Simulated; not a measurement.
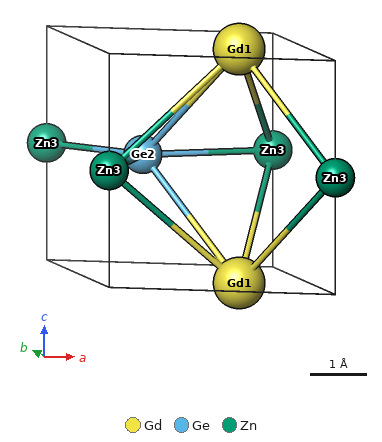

**Figure 1.** The structure as given in the input (ball-and-stick view of the cell of the calculation, seen slightly off an axis; atoms are numbered from 1 in the order of the input). Near neighbours in the crystal (not all of them lie inside the picture): Gd has 6 Ge at 3.20 Å and 6 Zn at 3.20 Å; Ge has 6 Gd at 3.20 Å and 3 Zn at 2.41 Å; Zn has 6 Gd at 3.20 Å and 3 Ge at 2.41 Å.

## Run report: GdZnGe, geometry relaxation (part 1 of 2)

- system: GdZnGe (P-6m2, 3 atoms in the cell)
- method: DFT r2SCAN+U, scalar-relativistic, plane waves, PAW, Ueff = 4 eV on Gd f, spin-polarised

The structure derives from a Materials Project entry. It belongs to a series of runs on one base structure; here: volume 21.160 Å³/atom. Figures and captions count atoms from 1; the log counts them from 0 in places.

Input file
```yaml
crystal:
  lattice:
    - [4.1730014998, 1.0e-10, 0.0]
    - [-2.08650075, 3.6139253088, 0.0]
    - [0.0, 0.0, 4.2092421693]
  atoms:
    - { symbol: Gd, position: [0.6666666667, 0.3333333333, 0.0], spin: 7.94 }
    - { symbol: Ge, position: [0.3333333333, 0.6666666667, 0.5] }
    - { symbol: Zn, position: [0.0, 0.0, 0.5] }
basis:
  ecutwfc: 500
  ecutrho_ratio: 4
kpoints:
  mp_grid: { grid: [6, 6, 6] }
hamiltonian:
  xc: r2scan
  hubbard:
    sites:
      - { species: Gd, l: f, u_eff: 4.0, starting_ns: start.occupation_matrices }
    ns_hold: { iters: 6 }
scf:
  occupations: { method: gaussian, width: 0.05 }
  lower_state_search: "off"
output:
  forces: true
  stress: true
  eigenvalues: true
  populations: true
magnetization:
  spin_polarized: true
relax:
  f_tol: 0.01
  max_steps: 40
  cell: { stress_tol: 0.1, fix: [volume] }
```

Command:
```bash
dft run input.yaml --threads 4 --pin off --max-ram 6144MiB --backend cpu --events-out ev --progress --plain --runs-dir out
```

The program's output
```
Gd: projections on atomic orbitals take those of the free atom [Kr 4d10] 4f7 5s2 5p6 5d1 6s2, of charge +0.00 (hamiltonian.pseudopotentials.projection_atoms); the dataset's partial waves leave at most 2.5e-4 of an orbital's norm unspanned inside its sphere
Ge: projections on atomic orbitals take those of the free atom [Ar] 3d10 4s2 4p2, of charge +0.00 (hamiltonian.pseudopotentials.projection_atoms); the dataset's partial waves leave at most 1.2e-6 of an orbital's norm unspanned inside its sphere
Zn: projections on atomic orbitals take those of the free atom [Ar] 3d10 4s2, of charge +0.00 (hamiltonian.pseudopotentials.projection_atoms); the dataset's partial waves leave at most 6.8e-7 of an orbital's norm unspanned inside its sphere
hamiltonian.hubbard.sites[].starting_ns: atoms 0 take their starting occupation matrices from start.occupation_matrices, whose run converged (SHA-256 )
Engine: dft, x86_64-unknown-linux-gnu
Pseudopotentials: kind: paw
Pseudopotential: Gd, paw, valence charge 18, recommended cutoff 500 eV (meta_gga), Gd.paw
Pseudopotential: Ge, paw, valence charge 14, recommended cutoff 500 eV (meta_gga), Ge.paw
Pseudopotential: Zn, paw, valence charge 12, recommended cutoff 500 eV (meta_gga), Zn.paw
Functional definition: r2SCAN
  parameter k0 = 0.174
  parameter k1 = 0.065
  parameter a1 = 4.9479
  exchange = r2scan_x(k0 = k0, k1 = k1, a1 = a1)
  correlation = r2scan_c
Crystal: 3 atoms, lattice volume = 63.479 Å³
Basis set: ecut = 500 eV, 1617 PW (Γ), exchange–correlation on 128×128×128 points (64 copies of the dense FFT grid, shifted against one another)
Bands: 32, of which v1, the nominal top of the filled ones, is band 22 counted from 1 (21 counted from 0)
Symmetry: 12 space group operations
Space group: P-6m2 (ITA 187), of the structure as read, at distance tolerance 4.0e-5 Å
Magnetic group: BNS 187.209 (UNI 1439), of the structure as read, at distance tolerance 4.0e-5 Å
k-points: 28 of 216 (time reversal used)
Non-local potential: Gd, projectors of the file, l = 0: 3, l = 1: 2, l = 2: 2, l = 3: 3
Non-local potential: Ge, projectors of the file, l = 0: 2, l = 1: 2, l = 2: 3, l = 3: 1
Non-local potential: Zn, projectors of the file, l = 0: 2, l = 1: 2, l = 2: 3, l = 3: 1
PAW form: soft (Blöchl's): semilocal exchange-correlation on the pseudo side does not see the compensation charge
PAW frozen core: Gd, regenerated for the run's functional (the file was generated under x = pbe(κ = 0.804, μ = 0.2195149727645171), c = pbe(β = 0.06672455060314922))
PAW frozen core: Ge, regenerated for the run's functional (the file was generated under x = pbe(κ = 0.804, μ = 0.2195149727645171), c = pbe(β = 0.06672455060314922))
PAW frozen core: Zn, regenerated for the run's functional (the file was generated under x = pbe(κ = 0.804, μ = 0.2195149727645171), c = pbe(β = 0.06672455060314922))
PAW one-centre angular grid: Gd, 2702 points (default); XC on 224 Gauss nodes
PAW one-centre angular grid: Ge, 590 points (default); XC on 160 Gauss nodes
PAW one-centre angular grid: Zn, 590 points (default); XC on 261 of its mesh's 2673 points in the sphere
Initial density: superposition of atomic densities (chi_scale 0.1, normalization cell, long waves kept (reshape's long-wave potential 0.00 eV rms))
Starting moments: Σ|m| = 7.94 μB on 1 of 3 sites
Initial wavefunctions: pseudopotential atomic-orbital guess
Functional: x = r2scan, c = r2scan; τ floored in thin density (d = 2e-4 eV/Å³)
SCF iter   1: F=—  HF=-16971.860873 eV  |F-HF|=—  |Δ(HF+E_count)|=         —  Δρ=1.91e-1 (↑1.61e-1 ↓1.91e-1)  dr2=1.97e0  dr2_τ=5.14e-1  dr2_m=1.77e1  M=7.849 μB ∫|m|=8.109 μB  β_m=1.00  ethr=3.10e-3  ⟨swp⟩=6.0  Hψ=7014  notcnv=0  defer=1
preconditioner: auto → Kerker (q_TF=auto, 2.567 Å⁻¹)  [metal: Δε(μ)=0.027 eV  Ē_g=15.097 eV  σ=0.050 eV  W_gap=0.28  n_scr=20 (ndim 8)  ℏωp=30.2 eV  f_vac=0.000  D(μ)=1.05/eV (n_scr^D=2)]
spin=Collinear: Kerker preconditioning applied to the charge; magnetization (m = ρ↑ − ρ↓) channel mixes plain (no charge-response kernel on spin).
SCF iter   2: F=—  HF=-16967.443145 eV  |F-HF|=—  |Δ(HF+E_count)|=    4.42e0  Δρ=3.22e-2 (↑1.60e-2 ↓3.22e-2)  dr2=6.56e-1  dr2_τ=5.44e-2  dr2_m=2.00e-1  M=7.523 μB ∫|m|=7.809 μB  β_m=0.30  ethr=3.10e-3  ⟨swp⟩=3.0  Hψ=4554  notcnv=0  defer=139  κ⁻¹=1.0e0(r=1)
preconditioner: auto → Resta (q_TF=auto, 2.567 Å⁻¹)  ε∞=4.8  [insulator: Δε(μ)=0.050 eV  Ē_g=15.572 eV  σ=0.050 eV  W_gap=0.50  n_scr=20 (ndim 8)  ℏωp=30.2 eV  f_vac=0.000  D(μ)=1.69/eV (n_scr^D=8)  ε∞_Penn≈4.8]
spin=Collinear: Resta preconditioning applied to the charge; magnetization (m = ρ↑ − ρ↓) channel mixes plain (no charge-response kernel on spin).
SCF iter   3: F=—  HF=-16971.723864 eV  |F-HF|=—  |Δ(HF+E_count)|=    4.28e0  Δρ=1.89e-2 (↑1.26e-2 ↓1.89e-2)  dr2=1.62e-1  dr2_τ=4.12e-3  dr2_m=1.07e-1  M=7.485 μB ∫|m|=7.759 μB  β_m=0.30  ethr=1.49e-3  ⟨swp⟩=2.0  Hψ=3728  notcnv=0  defer=140  κ⁻¹=1.1e-1(r=2)
SCF iter   4: F=—  HF=-16974.323194 eV  |F-HF|=—  |Δ(HF+E_count)|=    2.60e0  Δρ=1.08e-2 (↑1.01e-2 ↓1.08e-2)  dr2=2.30e-2  dr2_τ=2.14e-3  dr2_m=5.46e-2  M=7.437 μB ∫|m|=7.695 μB  β_m=0.30  ethr=3.68e-4  ⟨swp⟩=2.7  Hψ=3690  notcnv=0  defer=123  κ⁻¹=8.8e-3(r=3)
SCF iter   5: F=—  HF=-16975.620710 eV  |F-HF|=—  |Δ(HF+E_count)|=    1.30e0  Δρ=7.49e-3 (↑7.49e-3 ↓6.45e-3)  dr2=7.73e-3  dr2_τ=1.26e-3  dr2_m=2.59e-2  M=7.417 μB ∫|m|=7.658 μB  β_m=0.30  ethr=5.24e-5  ⟨swp⟩=2.8  Hψ=4020  notcnv=0  defer=116  κ⁻¹=8.3e-4(r=4)
SCF iter   6: F=—  HF=-16976.243744 eV  |F-HF|=—  |Δ(HF+E_count)|=   6.23e-1  Δρ=4.62e-3 (↑4.62e-3 ↓3.88e-3)  dr2=2.58e-3  dr2_τ=6.25e-4  dr2_m=9.86e-3  M=7.411 μB ∫|m|=7.641 μB  β_m=0.30  ethr=1.76e-5  ⟨swp⟩=2.6  Hψ=3537  notcnv=0  defer=103  κ⁻¹=4.6e-5(r=5)
SCF iter   7: F=—  HF=-16976.565708 eV  |F-HF|=—  |Δ(HF+E_count)|=   3.22e-1  Δρ=3.09e-3 (↑3.09e-3 ↓2.51e-3)  dr2=2.08e-3  dr2_τ=3.75e-4  dr2_m=4.03e-3  M=7.406 μB ∫|m|=7.627 μB  β_m=1.20  ethr=5.87e-6  ⟨swp⟩=2.0  Hψ=3247  notcnv=0  defer=103
Mixer restart at iter 7: flushing history
spin-set hold released at iteration 7 (site moments contracting): the magnetisation degrees of freedom join the quasi-Newton model from the next iteration; the mixer history was flushed
SCF iter   8: F=-16976.899665 eV  HF=-16976.716596 eV  |F-HF|=1.83e-1  |Δ(HF+E_count)|=         —  Δρ=1.33e-3 (↑7.64e-4 ↓1.33e-3)  dr2=1.52e-3  dr2_τ=9.69e-5  dr2_m=2.72e-4  M=7.387 μB ∫|m|=7.580 μB  β_m=1.20  ethr=4.74e-6  ⟨swp⟩=2.1  Hψ=3496  notcnv=0  defer=103
SCF iter   9: F=-16976.905872 eV  HF=-16976.817035 eV  |F-HF|=8.88e-2  |Δ(HF+E_count)|=   1.00e-1  Δρ=9.70e-4 (↑4.91e-4 ↓9.70e-4)  dr2=8.83e-4  dr2_τ=1.06e-4  dr2_m=1.14e-4  M=7.381 μB ∫|m|=7.565 μB  β_m=1.20  ethr=3.45e-6  ⟨swp⟩=2.0  Hψ=3682  notcnv=0  defer=103  κ⁻¹=1.0e0(r=1)
SCF iter  10: F=-16976.911225 eV  HF=-16976.905626 eV  |F-HF|=5.60e-3  |Δ(HF+E_count)|=   8.86e-2  Δρ=3.38e-4 (↑1.90e-4 ↓3.38e-4)  dr2=1.14e-4  dr2_τ=6.54e-6  dr2_m=1.86e-5  M=7.376 μB ∫|m|=7.553 μB  β_m=1.20  ethr=2.01e-6  ⟨swp⟩=3.0  Hψ=3787  notcnv=0  defer=103  κ⁻¹=1.7e-1(r=2)
SCF iter  11: F=-16976.911543 eV  HF=-16976.911615 eV  |F-HF|=7.16e-5  |Δ(HF+E_count)|=   5.99e-3  Δρ=1.40e-4 (↑1.30e-4 ↓1.40e-4)  dr2=2.11e-5  dr2_τ=9.65e-7  dr2_m=1.85e-6  M=7.378 μB ∫|m|=7.556 μB  β_m=1.20  ethr=2.59e-7  ⟨swp⟩=3.0  Hψ=3717  notcnv=0  defer=103  κ⁻¹=1.9e-2(r=3)
SCF iter  12: F=-16976.911577 eV  HF=-16976.911568 eV  |F-HF|=9.92e-6  |Δ(HF+E_count)|=   4.71e-5  Δρ=7.46e-5 (↑7.46e-5 ↓7.31e-5)  dr2=1.02e-5  dr2_τ=9.37e-8  dr2_m=6.29e-8  M=7.381 μB ∫|m|=7.562 μB  β_m=1.20  ethr=4.80e-8  ⟨swp⟩=2.3  Hψ=2996  notcnv=0  defer=103  κ⁻¹=2.5e-3(r=4)
SCF iter  13: F=-16976.911580 eV  HF=-16976.911568 eV  |F-HF|=1.16e-5  |Δ(HF+E_count)|=   9.42e-7  Δρ=3.93e-5 (↑3.93e-5 ↓3.30e-5)  dr2=2.74e-6  dr2_τ=3.38e-8  dr2_m=1.44e-7  M=7.381 μB ∫|m|=7.563 μB  β_m=1.20  ethr=2.33e-8  ⟨swp⟩=2.0  Hψ=2931  notcnv=0  defer=103  κ⁻¹=9.1e-4(r=5)
SCF iter  14: F=-16976.911581 eV  HF=-16976.911587 eV  |F-HF|=5.90e-6  |Δ(HF+E_count)|=   1.86e-5  Δρ=1.64e-5 (↑1.48e-5 ↓1.64e-5)  dr2=3.02e-7  dr2_τ=3.18e-8  dr2_m=3.53e-8  M=7.380 μB ∫|m|=7.561 μB  β_m=1.20  ethr=6.24e-9  ⟨swp⟩=2.0  Hψ=2920  notcnv=0  defer=103  κ⁻¹=2.8e-4(r=6)
SCF iter  15: F=-16976.911582 eV  HF=-16976.911586 eV  |F-HF|=3.30e-6  |Δ(HF+E_count)|=   1.40e-6  Δρ=1.17e-5 (↑1.05e-5 ↓1.17e-5)  dr2=9.96e-8  dr2_τ=4.79e-9  dr2_m=1.88e-9  M=7.380 μB ∫|m|=7.561 μB  β_m=1.20  ethr=2.27e-10  ⟨swp⟩=11.7  Hψ=9110  notcnv=0  κ⁻¹=6.1e-5(r=7)
SCF iter  16: F=-16976.911583 eV  HF=-16976.911581 eV  |F-HF|=1.51e-6  |Δ(HF+E_count)|=   4.60e-6  Δρ=5.91e-6 (↑5.91e-6 ↓5.11e-6)  dr2=2.39e-8  dr2_τ=1.93e-9  dr2_m=2.69e-9  M=7.380 μB ∫|m|=7.561 μB  β_m=1.20  ethr=2.26e-10  ⟨swp⟩=6.0  Hψ=7906  notcnv=0  κ⁻¹=1.1e-5(r=8)
SCF iter  17: F=-16976.911583 eV  HF=-16976.911582 eV  |F-HF|=8.67e-7  |Δ(HF+E_count)|=   6.81e-7  Δρ=3.68e-6 (↑3.53e-6 ↓3.68e-6)  dr2=1.20e-8  dr2_τ=8.60e-10  dr2_m=1.00e-9  M=7.380 μB ∫|m|=7.561 μB  β_m=1.20  ethr=5.42e-11  ⟨swp⟩=4.5  Hψ=5868  notcnv=0  κ⁻¹=4.9e-6(r=8)
SCF iter  18: F=-16976.911583 eV  HF=-16976.911582 eV  |F-HF|=2.84e-7  |Δ(HF+E_count)|=   6.15e-7  Δρ=1.61e-6 (↑1.53e-6 ↓1.61e-6)  dr2=2.84e-9  dr2_τ=2.81e-10  dr2_m=3.89e-10  M=7.380 μB ∫|m|=7.561 μB  β_m=1.20  ethr=2.72e-11  ⟨swp⟩=4.5  Hψ=5690  notcnv=0  κ⁻¹=6.0e-6(r=8)
SCF iter  19: F=-16976.911583 eV  HF=-16976.911583 eV  |F-HF|=1.37e-9  |Δ(HF+E_count)|=   3.01e-7  Δρ=4.61e-7 (↑4.61e-7 ↓4.01e-7)  dr2=3.06e-10  dr2_τ=5.33e-12  dr2_m=2.08e-11  M=7.380 μB ∫|m|=7.561 μB  ethr=6.46e-12  ⟨swp⟩=4.4  Hψ=5661  notcnv=0
SCF 1 converged in 19 iterations: F = -16976.911583 eV  dr2 = 3.06e-10
  greatest PAW one-centre occupation: 0.998 electrons in one spin orbital (limit 2), on the Ge atom at site 1 (counted from 0), in its partial waves of l = 2
relax step   1: F+E_penalty+E_count = -16976.91158263 eV  Δ(F+E_penalty+E_count) = +0.000e0 eV  max|allowed force component| = 1.881e-16 eV/Å  Δτ_max = 0.0000 Å  P = -1.475 GPa  Ω = 63.479 Å³  fix = [volume]  reactions: volume -1.475 GPa  (19 SCF iters, dr2 threshold 1.00e-7 eV, accepted)
Basis set: ecut = 500 eV, 1593 PW (Γ), exchange–correlation on 128×128×128 points (64 copies of the dense FFT grid, shifted against one another)
Initial density: handed on by an earlier stage of this run
Starting moments: Σ|m| = 7.94 μB on 1 of 3 sites; this step starts from the density that it was given
Initial wavefunctions: those handed on with the density
iter 1 solved again at ethr=2.35e-7 eV; its pass at ethr=3.10e-3 eV (dr2=1.03e-4 eV) is discarded
SCF iter   1: F=—  HF=-16976.911005 eV  |F-HF|=—  |Δ(HF+E_count)|=         —  Δρ=9.44e-4 (↑7.15e-4 ↓9.44e-4)  dr2=1.29e-4  dr2_τ=1.48e-4  dr2_m=3.77e-4  M=7.378 μB ∫|m|=7.559 μB  β_m=1.20  ethr=2.35e-7  ⟨swp⟩=3.1  Hψ=9132  notcnv=0
preconditioner: auto → Resta (q_TF=auto, 2.567 Å⁻¹)  ε∞=4.2  [insulator: Δε(μ)=0.116 eV  Ē_g=16.897 eV  σ=0.050 eV  W_gap=0.50  n_scr=20 (ndim 8)  ℏωp=30.2 eV  f_vac=0.000  D(μ)=0.66/eV (n_scr^D=0)  ε∞_Penn≈4.2]
spin=Collinear: Resta preconditioning applied to the charge; magnetization (m = ρ↑ − ρ↓) channel mixes plain (no charge-response kernel on spin).
SCF iter   2: F=—  HF=-16976.912355 eV  |F-HF|=—  |Δ(HF+E_count)|=   1.35e-3  Δρ=1.66e-4 (↑1.28e-4 ↓1.66e-4)  dr2=5.85e-5  dr2_τ=8.38e-7  dr2_m=9.78e-7  M=7.377 μB ∫|m|=7.559 μB  β_m=1.20  ethr=2.35e-7  ⟨swp⟩=2.2  Hψ=3034  notcnv=0  κ⁻¹=1.0e0(r=1)
preconditioner: auto → Kerker (q_TF=auto, 2.567 Å⁻¹)  [metal: Δε(μ)=0.021 eV  Ē_g=16.894 eV  σ=0.050 eV  W_gap=0.23  n_scr=20 (ndim 8)  ℏωp=30.2 eV  f_vac=0.000  D(μ)=0.65/eV (n_scr^D=0)]
spin=Collinear: Kerker preconditioning applied to the charge; magnetization (m = ρ↑ − ρ↓) channel mixes plain (no charge-response kernel on spin).
SCF iter   3: F=—  HF=-16976.912359 eV  |F-HF|=—  |Δ(HF+E_count)|=   3.71e-6  Δρ=1.14e-4 (↑1.04e-4 ↓1.14e-4)  dr2=3.72e-5  dr2_τ=1.32e-7  dr2_m=5.22e-8  M=7.377 μB ∫|m|=7.558 μB  β_m=1.20  ethr=1.33e-7  ⟨swp⟩=1.8  Hψ=1889  notcnv=0  κ⁻¹=7.1e-3(r=2)
SCF iter   4: F=—  HF=-16976.912354 eV  |F-HF|=—  |Δ(HF+E_count)|=   5.23e-6  Δρ=4.25e-5 (↑4.25e-5 ↓2.61e-5)  dr2=4.72e-6  dr2_τ=2.15e-8  dr2_m=1.76e-7  M=7.376 μB ∫|m|=7.557 μB  β_m=1.20  ethr=8.46e-8  ⟨swp⟩=2.0  Hψ=2372  notcnv=0  κ⁻¹=1.7e-3(r=3)
SCF iter   5: F=—  HF=-16976.912354 eV  |F-HF|=—  |Δ(HF+E_count)|=   4.66e-7  Δρ=2.16e-5 (↑2.16e-5 ↓1.97e-5)  dr2=9.61e-7  dr2_τ=8.68e-9  dr2_m=1.13e-8  M=7.376 μB ∫|m|=7.557 μB  β_m=1.20  ethr=1.07e-8  ⟨swp⟩=2.0  Hψ=2905  notcnv=0  κ⁻¹=4.2e-4(r=4)
SCF iter   6: F=—  HF=-16976.912355 eV  |F-HF|=—  |Δ(HF+E_count)|=   2.47e-7  Δρ=1.47e-5 (↑1.40e-5 ↓1.47e-5)  dr2=4.62e-7  dr2_τ=3.97e-9  dr2_m=1.28e-9  M=7.376 μB ∫|m|=7.558 μB  β_m=1.20  ethr=2.18e-9  ⟨swp⟩=2.0  Hψ=2378  notcnv=0  κ⁻¹=1.3e-4(r=5)
SCF iter   7: F=-16976.912355 eV  HF=-16976.912355 eV  |F-HF|=4.41e-8  |Δ(HF+E_count)|=   4.74e-8  Δρ=5.54e-6 (↑4.96e-6 ↓5.54e-6)  dr2=3.90e-8  dr2_τ=5.31e-10  dr2_m=4.64e-9  M=7.376 μB ∫|m|=7.558 μB  ethr=6.82e-10  ⟨swp⟩=5.6  Hψ=7226  notcnv=0
SCF 2 converged in 7 iterations: F = -16976.912355 eV  dr2 = 3.90e-8
relax step   2: F+E_penalty+E_count = -16976.91235474 eV  Δ(F+E_penalty+E_count) = -7.721e-4 eV  max|allowed force component| = 1.604e-16 eV/Å  Δτ_max = 0.0000 Å  P = -1.624 GPa  Ω = 63.479 Å³  energy of the carried Pulay correction = -2.954e-6 eV  fix = [volume]  reactions: volume -1.624 GPa  (7 SCF iters, dr2 threshold 3.00e-7 eV, accepted)
Initial wavefunctions: pseudopotential atomic-orbital guess (no wavefunctions were taken with the density)
iter 1 solved again at ethr=3.65e-8 eV; its pass at ethr=3.10e-3 eV (dr2=1.60e-5 eV) is discarded
```

The r2SCAN+U fixed-volume relaxation behind this (3 atoms in its input) needed 29 s (wall time) on 4 threads of Intel Xeon Platinum 8259CL (Skylake/Cascade Lake), with a peak memory of 0.73 GiB. The host was shared, and the program was a development build.
